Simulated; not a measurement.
# CH3S (doublet): one geometry, many settings

Aim: run CH3S (doublet) at one geometry under a spread of methods and options, and see what each costs and gives.

The runs use an electronic-structure code, Gaussian basis; the settings change from run to run.

19 further runs of the same task are left out: 10 that didn't finish, 9 set aside as unsound or not needed. Runs told in other sessions of the task aren't counted.

## (1) What is computed

The geometry is a PBE0/def2-TZVP stationary point (not a proven minimum).

5 atoms, charge 0, spin multiplicity 2.

Atoms are counted from 1 here; the program's logs count them from 0.

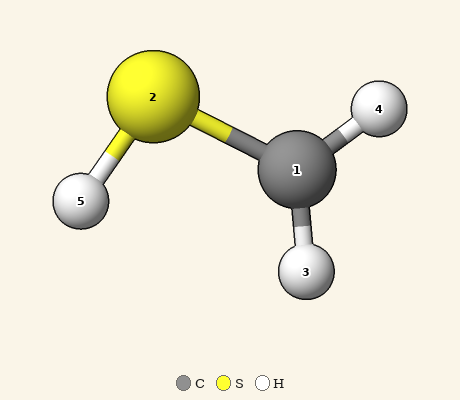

The structure; carbon grey, sulfur yellow, hydrogen white; atoms are numbered from 1 in the order of the file.

As a file:

```xyz
5

C     0.0000    0.0496    1.1796
S     0.0000   -0.0617   -0.5242
H     0.0000    0.9990    1.6902
H     0.0000   -0.8792    1.7290
H     0.0000    1.2516   -0.7998
```

## (2) BCCD on ROHF/cc-pVDZ

Contents of in.yaml:

```yaml
crystal:
  periodic: [false, false, false]
  atoms:
    - {symbol: C, position_ang: [0.000000, 0.049608, 1.179588]}
    - {symbol: S, position_ang: [0.000000, -0.061689, -0.524179]}
    - {symbol: H, position_ang: [0.000000, 0.998979, 1.690196]}
    - {symbol: H, position_ang: [0.000000, -0.879228, 1.728954]}
    - {symbol: H, position_ang: [0.000000, 1.251603, -0.799831]}
basis:
  gaussian: {orbitals: cc-pVDZ, point_charges: [{charge: 1.00, position_ang: [4.892, -0.111, 0.657]}]}
magnetization: {spin_polarized: false, initial_magnetization: 1}
correlation: {method: bccd, electrons: outside_noble_gas, diis_vectors: 1}
```

On the command line:

```sh
$ dft run in.yaml --threads 1 --pin off --events-out ev --progress --plain --max-ram 2393MiB
```

The log of the run, shortened:

```text
Functional definition: HF
  name "HF"
  cite "Fock, Z. Phys. 61, 126 (1930) doi:10.1007/BF01340294"
  parent pbe
[...]
454 factors; integrals over basis functions are off by at most 1.4e-3 eV
[...]
mean field -11893.99879413 eV, -437.0963936423 hartree, gradient 2.8e-6 eV, S^2 0.750000; 0 other end points of the search recorded, 0 dependent functions left out
6 core orbitals not correlated: weight in the atoms' cores, before any rotation towards them, 1.000 or more for the frozen orbitals, at most 0.000 for the correlated occupied ones
reference -11893.99879413 eV, -437.0963936423 hartree; 7, 6 occupied and 34, 35 virtual orbitals, 454 factors
second order -7.05806084 eV of doubles, -0.08327852 eV of singles
cycle   1  -7.79636423 eV  change   -6.5e-1 eV  update   6.8e-2
[...]
cycle  17  -8.04958441 eV  change    9.4e-6 eV  update   1.6e-5
Total energy: -11902.04837854 eV, -437.3922104133 hartree
```

Wall time 1.9 s (1 thread of Intel Xeon at 2.60GHz, shared host).

From the report: correlation -8.0496 eV; largest double amplitude 0.03.

## (3) CASSCF(3,4)/cc-pVDZ

in.yaml, as its differences from that of step 2:

```diff
@@ -9,4 +9,5 @@
 basis:
-  gaussian: {orbitals: cc-pVDZ, point_charges: [{charge: 1.00, position_ang: [4.892, -0.111, 0.657]}]}
+  gaussian: {orbitals: cc-pVDZ}
 magnetization: {spin_polarized: false, initial_magnetization: 1}
-correlation: {method: bccd, electrons: outside_noble_gas, diis_vectors: 1}
+correlation: {active_space: {window: {electrons: 3, orbitals: 4}, states: [{multiplicity: 2, weights: [0.5, 1]}]}}
+output: {forces: true}
```

Same command.

The log of the run, shortened:

```text
Functional definition: HF
  name "HF"
  cite "Fock, Z. Phys. 61, 126 (1930) doi:10.1007/BF01340294"
  parent pbe
[...]
898 factors; integrals over basis functions are off by at most 2.3e-7 eV
[...]
mean field -11893.88780008 eV, -437.0923146861 hartree, gradient 2.2e-6 eV, S^2 0.750000; 0 other end points of the search recorded, 0 dependent functions left out
reference -11893.88780008 eV, -437.0923146861 hartree; 13, 12 occupied and 34, 35 virtual orbitals, 898 factors
state -11893.97794459 eV, -437.0956274359 hartree
state -11890.14493339 eV, -436.9547668724 hartree
[...]
Total energy: -11891.42260379 eV, -437.0017203936 hartree
Atom 0 at     0.000000     0.049608     1.179588 Å, force     0.000000     0.186159    -1.719234 eV/Å
Atom 1 at     0.000000    -0.061689    -0.524179 Å, force     0.000000    -4.315948     1.235770 eV/Å
Atom 2 at     0.000000     0.998979     1.690196 Å, force    -0.000000     0.536824     0.175110 eV/Å
Atom 3 at     0.000000    -0.879228     1.728954 Å, force     0.000000    -0.026240    -0.023367 eV/Å
Atom 4 at     0.000000     1.251603    -0.799831 Å, force    -0.000000     3.619205     0.331722 eV/Å
Dipole moment:     0.000000    -0.103843     0.323912 e Å
```

Run time: 2.2 s. Hardware: 1 thread of Intel Xeon at 2.60GHz, shared host.

From the report: 24 determinants; active occupations (of the averaged states) 1.88, 0.67, 0.45, 0.01.

## (4) BCCD(T)/cc-pVDZ

in.yaml, as its differences from that of step 3:

```diff
@@ -11,3 +11,3 @@
 magnetization: {spin_polarized: false, initial_magnetization: 1}
-correlation: {active_space: {window: {electrons: 3, orbitals: 4}, states: [{multiplicity: 2, weights: [0.5, 1]}]}}
-output: {forces: true}
+hamiltonian: {xc: {name: r2SCAN}}
+correlation: {method: bccd_t, electrons: outside_noble_gas}
```

The command is unchanged.

The log of the run, shortened:

```text
Functional definition: r2SCAN
  name "r2SCAN"
  cite "Furness, Kaplan, Ning, Perdew & Sun, J. Phys. Chem. Lett. 11, 8208 (2020) doi:10.1021/acs.jpclett.0c02405"
  cite "Furness, Kaplan, Ning, Perdew & Sun, J. Phys. Chem. Lett. 11, 9248 (2020) doi:10.1021/acs.jpclett.0c03077"
  parent r2scan
[...]
454 factors; integrals over basis functions are off by at most 1.4e-3 eV
[...]
mean field -11918.20320962 eV, -437.9858895053 hartree, gradient 1.1e-6 eV, S^2 0.750000; 0 other end points of the search recorded, 0 dependent functions left out
[...]
6 core orbitals not correlated: weight in the atoms' cores, before any rotation towards them, 1.000 or more for the frozen orbitals, at most 0.000 for the correlated occupied ones
reference -11893.58694700 eV, -437.0812585394 hartree; 7, 6 occupied and 34, 35 virtual orbitals, 454 factors
second order -7.36272810 eV of doubles, -0.25866136 eV of singles
cycle   1  -8.05650689 eV  change   -4.4e-1 eV  update   6.3e-2
[...]
cycle   9  -8.30281488 eV  change   -3.7e-6 eV  update   8.2e-6
perturbative correction -0.22487993 eV, -0.0082641849 hartree
Total energy: -11902.11464180 eV, -437.3946455432 hartree
```

Wall time 3.2 s (1 thread of Intel Xeon at 2.60GHz, shared host).

From the report: correlation -8.5277 eV; largest double amplitude 0.03.

## (5) CCSD on ROHF/cc-pVDZ

in.yaml, as its differences from that of step 4:

```diff
@@ -11,3 +11,2 @@
 magnetization: {spin_polarized: false, initial_magnetization: 1}
-hamiltonian: {xc: {name: r2SCAN}}
-correlation: {method: bccd_t, electrons: outside_noble_gas}
+correlation: {method: ccsd, electrons: outside_noble_gas}
```

Launched as before.

The log of the run, shortened:

```text
Functional definition: HF
  name "HF"
  cite "Fock, Z. Phys. 61, 126 (1930) doi:10.1007/BF01340294"
  parent pbe
[...]
454 factors; integrals over basis functions are off by at most 1.4e-3 eV
[...]
mean field -11893.88774564 eV, -437.0923126856 hartree, gradient 2.2e-6 eV, S^2 0.750000; 0 other end points of the search recorded, 0 dependent functions left out
6 core orbitals not correlated: weight in the atoms' cores, before any rotation towards them, 1.000 or more for the frozen orbitals, at most 0.000 for the correlated occupied ones
reference -11893.88774564 eV, -437.0923126856 hartree; 7, 6 occupied and 34, 35 virtual orbitals, 454 factors
second order -7.05563441 eV of doubles, -0.08338001 eV of singles
cycle   1  -7.77291705 eV  change   -6.3e-1 eV  update   6.8e-2
[...]
cycle  10  -8.06060739 eV  change   -2.4e-6 eV  update   6.2e-6
Total energy: -11901.94835303 eV, -437.3885345434 hartree
```

Wall time 1 s (1 thread of Intel Xeon at 2.60GHz, shared host).

From the report: correlation -8.0606 eV; T1 0.022; largest double amplitude 0.03.

## (6) NEVPT2(1,3)/cc-pVDZ

in.yaml, as its differences from that of step 5:

```diff
@@ -11,2 +11,3 @@
 magnetization: {spin_polarized: false, initial_magnetization: 1}
-correlation: {method: ccsd, electrons: outside_noble_gas}
+correlation: {method: sc_nevpt2, electrons: valence, active_space: {window: {electrons: 1, orbitals: 3}}}
+scf: {lower_state_search: off}
```

Same command.

The log of the run, shortened:

```text
Functional definition: HF
  name "HF"
  cite "Fock, Z. Phys. 61, 126 (1930) doi:10.1007/BF01340294"
  parent pbe
[...]
454 factors; integrals over basis functions are off by at most 1.4e-3 eV
[...]
mean field -11893.88774564 eV, -437.0923126856 hartree, gradient 2.2e-6 eV, S^2 0.750000; 0 other end points of the search recorded, 0 dependent functions left out
reference -11893.88774564 eV, -437.0923126856 hartree; 13, 12 occupied and 34, 35 virtual orbitals, 454 factors
state -11893.88774564 eV, -437.0923126856 hartree
state -11893.88774564 eV, -437.0923126856 hartree; corrected -11901.02835023 eV, -437.3547250643 hartree
WARN: 2 active orbitals are nearly empty or full. The corrections depend on them more than the energy does, and are more stable in an active space without them
Total energy: -11901.02835023 eV, -437.3547250643 hartree
Checks for a lower state left out: stability, starts, cluster_reference, orbital_swaps, neighbouring_geometries, increment
```

It took 0.57 s on 1 thread of Intel Xeon at 2.60GHz, shared host.

From the report: 1 determinant; active occupations 1.00, 0.00, 0.00. The report marks this result as in doubt.

## (7) BCCD/6-31G

in.yaml, as its differences from that of step 6:

```diff
@@ -9,5 +9,5 @@
 basis:
-  gaussian: {orbitals: cc-pVDZ}
-magnetization: {spin_polarized: false, initial_magnetization: 1}
-correlation: {method: sc_nevpt2, electrons: valence, active_space: {window: {electrons: 1, orbitals: 3}}}
-scf: {lower_state_search: off}
+  gaussian: {orbitals: 6-31G}
+magnetization: {spin_polarized: true, initial_magnetization: 1}
+hamiltonian: {xc: {name: B3LYP}}
+correlation: {method: bccd, electrons: outside_noble_gas, diis_vectors: 2}
```

Launched as before.

The log of the run, shortened:

```text
Functional definition: B3LYP
  name "B3LYP"
  cite "Stephens, Devlin, Chabalowski & Frisch, J. Phys. Chem. 98, 11623 (1994) doi:10.1021/j100096a001"
  cite "Becke, Phys. Rev. A 38, 3098 (1988) doi:10.1103/PhysRevA.38.3098"
  cite "Lee, Yang & Parr, Phys. Rev. B 37, 785 (1988) doi:10.1103/PhysRevB.37.785"
  cite "Vosko, Wilk & Nusair, Can. J. Phys. 58, 1200 (1980) doi:10.1139/p80-159"
[...]
363 factors; integrals over basis functions are off by at most 2.9e-4 eV
[...]
mean field -11918.25738116 eV, -437.9878802725 hartree, gradient 3.6e-6 eV, S^2 0.753338; 0 other end points of the search recorded, 0 dependent functions left out
6 core orbitals not correlated: weight in the atoms' cores, before any rotation towards them, 1.000 or more for the frozen orbitals, at most 0.000 for the correlated occupied ones
reference -11891.45154344 eV, -437.0027839061 hartree; 7, 6 occupied and 15, 16 virtual orbitals, 363 factors
second order -3.67350185 eV of doubles, -0.14799228 eV of singles
cycle   1  -4.16664854 eV  change   -3.5e-1 eV  update   6.0e-2
[...]
cycle  12  -4.38625175 eV  change    1.5e-6 eV  update   4.3e-6
Total energy: -11895.83779519 eV, -437.1639756849 hartree
```

It took 1.3 s on 1 thread of Intel Xeon at 2.60GHz, shared host.

From the report: ⟨S²⟩ of the determinant 0.753 (pure doublet: 0.75); correlation -4.3863 eV; largest double amplitude 0.04.

## (8) HF (UHF)/cc-pVDZ

in.yaml, as its differences from that of step 7:

```diff
@@ -9,5 +9,5 @@
 basis:
-  gaussian: {orbitals: 6-31G}
+  gaussian: {orbitals: cc-pVDZ}
 magnetization: {spin_polarized: true, initial_magnetization: 1}
-hamiltonian: {xc: {name: B3LYP}}
-correlation: {method: bccd, electrons: outside_noble_gas, diis_vectors: 2}
+hamiltonian: {xc: hf}
+output: {forces: true, orbitals: {seedname: orbitals}}
```

The command is unchanged.

The log of the run, shortened:

```text
Functional definition: HF
  name "HF"
  cite "Fock, Z. Phys. 61, 126 (1930) doi:10.1007/BF01340294"
  parent pbe
[...]
454 factors; integrals over basis functions are off by at most 1.4e-3 eV
[...]
mean field -11894.03396994 eV, -437.0976863296 hartree, gradient 1.7e-5 eV, S^2 0.766002; 0 other end points of the search recorded, 0 dependent functions left out
[...]
reference -11894.03396994 eV, -437.0976863296 hartree; 13, 12 occupied and 34, 35 virtual orbitals, 454 factors
Total energy: -11894.03396994 eV, -437.0976863296 hartree
Atom 0 at     0.000000     0.049608     1.179588 Å, force     0.000000    -0.004560     1.077475 eV/Å
Atom 1 at     0.000000    -0.061689    -0.524179 Å, force     0.000000     0.112967    -1.133904 eV/Å
Atom 2 at     0.000000     0.998979     1.690196 Å, force    -0.000000     0.015239     0.035564 eV/Å
Atom 3 at     0.000000    -0.879228     1.728954 Å, force     0.000000    -0.002097     0.061144 eV/Å
Atom 4 at     0.000000     1.251603    -0.799831 Å, force    -0.000000    -0.121548    -0.040279 eV/Å
Dipole moment:    -0.000000     0.208611     0.133226 e Å
```

Run time: 0.45 s. Hardware: 1 thread of Intel Xeon at 2.60GHz, shared host.

From the report: ⟨S²⟩ of the determinant 0.766 (pure doublet: 0.75).

## (9) BCCD(T) on UHF/cc-pVDZ

in.yaml, as its differences from that of step 8:

```diff
@@ -11,3 +11,4 @@
 magnetization: {spin_polarized: true, initial_magnetization: 1}
-hamiltonian: {xc: hf}
-output: {forces: true, orbitals: {seedname: orbitals}}
+correlation: {method: bccd_t, electrons: valence}
+accuracy: high
+output: {forces: true}
```

Same command.

The log of the run, shortened:

```text
Functional definition: HF
  name "HF"
  cite "Fock, Z. Phys. 61, 126 (1930) doi:10.1007/BF01340294"
  parent pbe
[...]
1046 factors; integrals over basis functions are off by at most 3.9e-9 eV
[...]
mean field -11894.03402443 eV, -437.0976883321 hartree, gradient 8.7e-8 eV, S^2 0.766002; 0 other end points of the search recorded, 0 dependent functions left out
6 core orbitals not correlated: weight in the atoms' cores, before any rotation towards them, 1.000 or more for the frozen orbitals, at most 0.000 for the correlated occupied ones
reference -11894.03402443 eV, -437.0976883321 hartree; 7, 6 occupied and 34, 35 virtual orbitals, 1046 factors
second order -6.97178199 eV of doubles, -0.00000000 eV of singles
cycle   1  -7.64133262 eV  change   -6.7e-1 eV  update   6.6e-2
[...]
cycle  22  -7.90562689 eV  change  -7.9e-10 eV  update  7.8e-10
perturbative correction -0.22477309 eV, -0.0082602586 hartree
[...]
Total energy: -11902.16442442 eV, -437.3964750205 hartree
Atom 0 at     0.000000     0.049608     1.179588 Å, force     0.000000     0.074433     0.492398 eV/Å
Atom 1 at     0.000000    -0.061689    -0.524179 Å, force    -0.000000    -0.402305    -1.044868 eV/Å
Atom 2 at     0.000000     0.998979     1.690196 Å, force    -0.000000     0.481627     0.290144 eV/Å
Atom 3 at     0.000000    -0.879228     1.728954 Å, force     0.000000    -0.461296     0.299355 eV/Å
Atom 4 at     0.000000     1.251603    -0.799831 Å, force     0.000000     0.307541    -0.037030 eV/Å
Dipole moment:     0.000000     0.190732     0.042404 e Å
```

It took 12 s on 1 thread of Intel Xeon at 2.60GHz, shared host; peak memory 0.38 GiB.

From the report: ⟨S²⟩ of the determinant 0.766 (pure doublet: 0.75); correlation -8.1304 eV; largest double amplitude 0.03.

## (10) BCCD on ROHF/def2-mTZVP

in.yaml, as its differences from that of step 9:

```diff
@@ -9,6 +9,7 @@
 basis:
-  gaussian: {orbitals: cc-pVDZ}
-magnetization: {spin_polarized: true, initial_magnetization: 1}
-correlation: {method: bccd_t, electrons: valence}
-accuracy: high
+  gaussian: {orbitals: def2-mTZVP}
+magnetization: {spin_polarized: false, initial_magnetization: 1}
+hamiltonian: {pseudopotentials: {relativity: scalar}}
+correlation: {method: bccd, electrons: outside_noble_gas, diis_vectors: 1}
+scf: {lower_state_search: off}
 output: {forces: true}
```

Same command.

The log of the run, shortened:

```text
Functional definition: HF
  name "HF"
  cite "Fock, Z. Phys. 61, 126 (1930) doi:10.1007/BF01340294"
  parent pbe
[...]
477 factors; integrals over basis functions are off by at most 1.3e-3 eV
[...]
mean field -11920.65158373 eV, -438.0758655943 hartree, gradient 4.5e-6 eV, S^2 0.750000; 0 other end points of the search recorded, 0 dependent functions left out
6 core orbitals not correlated: weight in the atoms' cores, before any rotation towards them, 1.000 or more for the frozen orbitals, at most 0.000 for the correlated occupied ones
reference -11920.65158373 eV, -438.0758655943 hartree; 7, 6 occupied and 37, 38 virtual orbitals, 477 factors
second order -6.74428450 eV of doubles, -0.08497536 eV of singles
cycle   1  -7.41607641 eV  change   -5.8e-1 eV  update   7.1e-2
[...]
cycle  22  -7.68819811 eV  change   -1.6e-6 eV  update   2.4e-6
[...]
Total energy: -11928.33978184 eV, -438.3584016636 hartree
Relativity: scalar
Atom 0 at     0.000000     0.049608     1.179588 Å, force     0.000000     0.035080     0.758226 eV/Å
Atom 1 at     0.000000    -0.061689    -0.524179 Å, force    -0.000000    -0.363438    -0.770288 eV/Å
Atom 2 at     0.000000     0.998979     1.690196 Å, force     0.000000    -0.024341     0.033236 eV/Å
Atom 3 at     0.000000    -0.879228     1.728954 Å, force    -0.000000     0.053079     0.022978 eV/Å
Atom 4 at     0.000000     1.251603    -0.799831 Å, force    -0.000000     0.299620    -0.044152 eV/Å
Dipole moment:    -0.000000     0.211973     0.071240 e Å
Checks for a lower state left out: starts, cluster_reference, orbital_swaps, neighbouring_geometries, increment
```

Wall time 4.5 s (1 thread of Intel Xeon at 2.60GHz, shared host).

From the report: correlation -7.6882 eV; largest double amplitude 0.03.

## (11) All runs side by side

Where basis and cores are those of an earlier UCCSDT(Q)/cc-pVDZ run (-11902.1989 eV), and the records show the same count of frozen orbitals and kind of state, the miss against it is given; a blank cell means that this couldn't be shown. † marks a result that the program doubts.

| level | correlated | functions | energy (eV) | from UCCSDT(Q) (meV) | time |
| --- | --- | --- | --- | --- | --- |
| BCCD on ROHF/cc-pVDZ (beside a point charge) | outside noble gas | 47 | -11902.0484 |  | 1.9 s |
| CASSCF(3,4)/cc-pVDZ (mean of several states) |  | 47 | -11891.4226 |  | 2.2 s |
| BCCD(T)/cc-pVDZ (on r2SCAN orbitals) | outside noble gas | 47 | -11902.1146 | 84.2 | 3.2 s |
| CCSD on ROHF/cc-pVDZ | outside noble gas | 47 | -11901.9484 | 250.5 | 1 s |
| NEVPT2(1,3)/cc-pVDZ † | valence | 47 | -11901.0284 |  | 0.57 s |
| BCCD/6-31G (on B3LYP orbitals) | outside noble gas | 28 | -11895.8378 |  | 1.3 s |
| HF (UHF)/cc-pVDZ |  | 47 | -11894.0340 | 8164.9 | 0.45 s |
| BCCD(T) on UHF/cc-pVDZ | valence | 47 | -11902.1644 | 34.4 | 12 s |
| BCCD on ROHF/def2-mTZVP (relativity set) | outside noble gas | 50 | -11928.3398 |  | 4.5 s |

## (12) Results

```
quantity                         value
    runs                             9
quickest      HF (UHF)/cc-pVDZ, 0.45 s
 slowest  BCCD(T) on UHF/cc-pVDZ, 12 s
```

What this shows: Total energies in different bases, with other cores or another treatment of relativity can't be set against each other. BCCD(T) on UHF/cc-pVDZ took 27 times as long as HF (UHF)/cc-pVDZ; the jobs differ in more than the method. Among the correlated runs with a miss given, it spans +34 to +250 meV. Hartree-Fock, CASSCF and CASCI lack dynamic correlation by design. Cores frozen from Kohn-Sham orbitals shift the total energy.
